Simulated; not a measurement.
# NiPbO3: exchange against the Hubbard U, a fit and a prediction

How does one exchange coupling of NiPbO3 follow the Hubbard U? One row of the series is withheld as a test of the fit.

Calculated with an electronic-structure code; PBEsol with U = 6 eV on Ni d; plane-wave spin-polarised DFT, collinear, default PAW files, exchange couplings from one run's states.

In doubt: warnings of the run leave room for a lower electronic state (in some of the runs), so energies may not be the lowest and differences between runs may mislead.

## 1. The structure

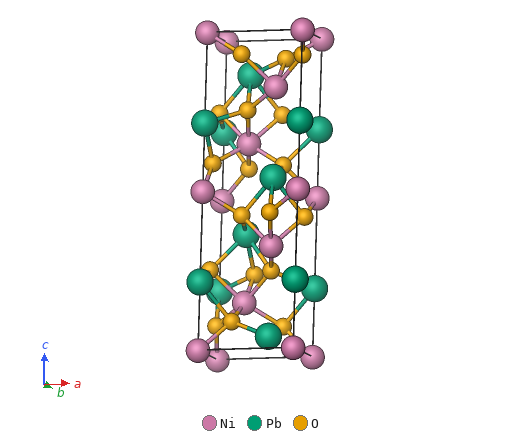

The starting structure, seen slightly off an axis (nickel pink, lead teal, oxygen orange). This picture shows the conventional cell, with its axes. Bonds to atoms that aren't drawn are left out. Some periodic images of atoms are drawn too.

## 2. The reference run

input.yaml reads:

```yaml
crystal:
  lattice:
    - [2.6960094919, 1.5565418059, 4.6723632605]
    - [-2.6960094919, 1.5565418059, 4.6723632605]
    - [0.0, -3.1130836118, 4.6723632605]
  atoms:
    - { symbol: Ni, position: [0.00176521, 0.00176521, 0.00176521], spin: 1.6 }
    - { symbol: Ni, position: [0.50176521, 0.50176521, 0.50176521], spin: -1.6 }
    - { symbol: Pb, position: [0.78610771, 0.78610771, 0.78610771] }
    - { symbol: Pb, position: [0.28610771, 0.28610771, 0.28610771] }
    - { symbol: O, position: [0.8705098, 0.62492632, 0.21572921] }
    - { symbol: O, position: [0.62492632, 0.21572921, 0.8705098] }
    - { symbol: O, position: [0.21572921, 0.8705098, 0.62492632] }
    - { symbol: O, position: [0.3705098, 0.71572921, 0.12492632] }
    - { symbol: O, position: [0.71572921, 0.12492632, 0.3705098] }
    - { symbol: O, position: [0.12492632, 0.3705098, 0.71572921] }
magnetization:
  spin_polarized: true
kpoints:
  mp_grid: { grid: [6, 6, 6] }
  band_path:
    path:
      - [0.0, 0.0, 0.0]
      - [-0.5, -0.5, -0.5]
      - [-0.5, -0.2406539565, -0.7593460435]
      - [-0.2406539565, 0.2406539565, -0.5]
      - [0.0, 0.0, -0.5]
      - [0.0, 0.0, 0.0]
      - [0.0, 0.3703269782, -0.3703269783]
    npoints: 11
hamiltonian:
  xc: pbesol
  hubbard:
    sites: [{ species: Ni, l: d, u_eff: 6.0, starting_ns: occupation_matrices }]
    projectors: ortho-atomic
scf:
  occupations: { method: fermi_dirac, width: 0.05 }
  lower_state_search: "off"
output:
  write_bands: true
  eigenstates:
    nscf_kmesh: { grid: [6, 6, 6] }
    top_band: c100
    exchange_couplings: { magnetic: [{ species: Ni }] }
checkpoint:
  read: ground.run
```

Command:

```sh
> dft run input.yaml --threads 4 --pin off --max-ram 15360MiB --backend cpu --events-out ev --progress --plain --runs-dir out
```

Numbers of over 12 decimals in the logs are rounded to 6 here.

Output:

```text
[...]
k-point 1 ↑: bands = [... 46 lower, 9.1789, 9.2862, 9.8423, 9.9953, 10.9327, 12.6751, 14.2675, 14.3006, ... 8 higher]
  k-point 2 ↑: bands = [... 46 lower, 9.0293, 9.1322, 9.7558, 10.1014, 11.7241, 12.6561, 14.1980, 14.2479, ... 8 higher]
  k-point 39 ↓: bands = [... 46 lower, 9.1770, 9.1770, 10.0073, 10.0073, 12.4137, 12.4295, 14.1533, 14.1533, ... 8 higher]
Occupation matrices written to <dir>
[key lines of the parts left out:]
SCF converged after 15 iterations
Magnetization: -0.0000 μB (50.0000 up, 50.0000 down)
Free energy (F): -38475.048755 eV
Fermi energy:    10.334863 eV
```

Elapsed: 9.3 min, on 4 threads of Arm Neoverse V2, shared host; peak memory 2.5 GiB.

The state is antiferromagnetic, the couplings are taken by the formula for constrained moments, and E = −Σ J_ij e_i·e_j over ordered pairs of unit vectors. The series follows the Ni–Ni pairs at 3.89 Å that are the strongest in this run. The other runs read the same saved state with another U_eff and converge it again.

## 3. The series

| U (eV) | J (meV) | mean-field temperature (K) | largest moment (μB) | cheapest rotation on the mesh | gap |
| --- | --- | --- | --- | --- | --- |
| 3 | -7.192 | 322 | 1.53 | not negative | none |
| 4.5 | -5.656 | 251 | 1.59 | not negative | open |
| 6 | -4.424 | 196 | 1.64 | not negative | open |
| 7.5 | ? | ? | ? | ? | ? |
| 9 | -2.587 | 114 | 1.72 | not negative | open |

The cheapest rotation is the lowest energy of a small turn of the moments; a negative one marks a state that is not the lowest by its couplings. Wanted: J at U = 7.5 eV.

## 4. The fit

As a first guess: antiferromagnetic exchange by virtual hops, direct or through an anion, goes as t²/(U + Δ) in its simplest form, with a hopping t and an offset Δ that U does not change. Then 1/|J| is a straight line in U: 1/|J| = a + b U.

| x = U | y = 1/\|J\| | x − x̄ | y − ȳ | fit |
| --- | --- | --- | --- | --- |
| 3 | 0.1390 | -2.62 | -0.0931 | 0.1220 |
| 4.5 | 0.1768 | -1.12 | -0.0553 | 0.1849 |
| 6 | 0.2260 | 0.375 | -0.00607 | 0.2478 |
| 9 | 0.3865 | 3.38 | 0.154 | 0.3736 |

With x̄ = 5.625 and ȳ = 0.2321, least squares gives b = Σ(x − x̄)(y − ȳ)/Σ(x − x̄)² = 0.04193 and a = ȳ − b x̄ = -0.003741. At x = 7.5 the line gives y = 0.3107, so J = -3.22 meV.

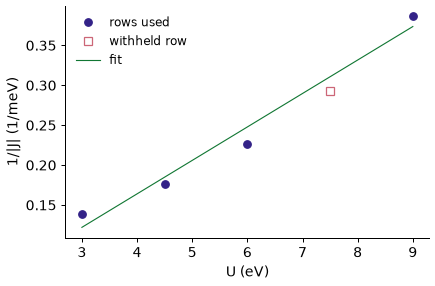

The straight-line fit, with the withheld run beside it.

## 5. Outcome

```
J predicted by the fit                     : -3.22 meV
J of the withheld run                      : -3.41 meV
mean-field temperature of the withheld run : 151 K
largest moment of the withheld run         : 1.69 μB
its cheapest rotation and gap              : not negative, open
```

**Reading.** The fit predicts -3.22 meV, and the withheld run gave -3.41 meV: a miss of 5.6 %. The line holds the rows used within 14 % of J, so the simple law is only rough over this range. No offset Δ is read from this fit. A straight line in J itself holds these rows as well or better (within 7 %), so the series does not single out the hopping form.

Caveats: Temperatures are mean-field values for classical spins, which lie above the model's own transition. Against total energies, these couplings put the other orders at 53 meV («ferro ++», self-consistent 53) a magnetic atom above «antiferro +−» (free energies at a smearing of 0.05 eV; pairs out to 11.5 Å, the last 1 Å of which moves the sums by up to 0.013 meV; q in fractions of the reciprocal vectors of the smallest cell). The cell is a computed entry of a database, at its computed volume; whether it is the phase that this substance takes at low temperature was not checked, so the results belong to this structure alone. The program's own search for lower states was off in the run that this rests on.

[Logs and program files are shortened in this print: banners, set-up blocks, solver, clock and traceback lines can be left out without a mark of their own.]

[Logs are printed without paths, hosts, clocks, repeated set-up lines and the standing remarks that a program may print on its own settings, such as how far it seeks lower states.]

[Hosts, paths, dates, database ids (printed as entryN), source tags and the programs' standing remarks are cut or masked in the printed files.]

[Where a cell is said to come from a database of computed structures, the database is the Materials Project.]
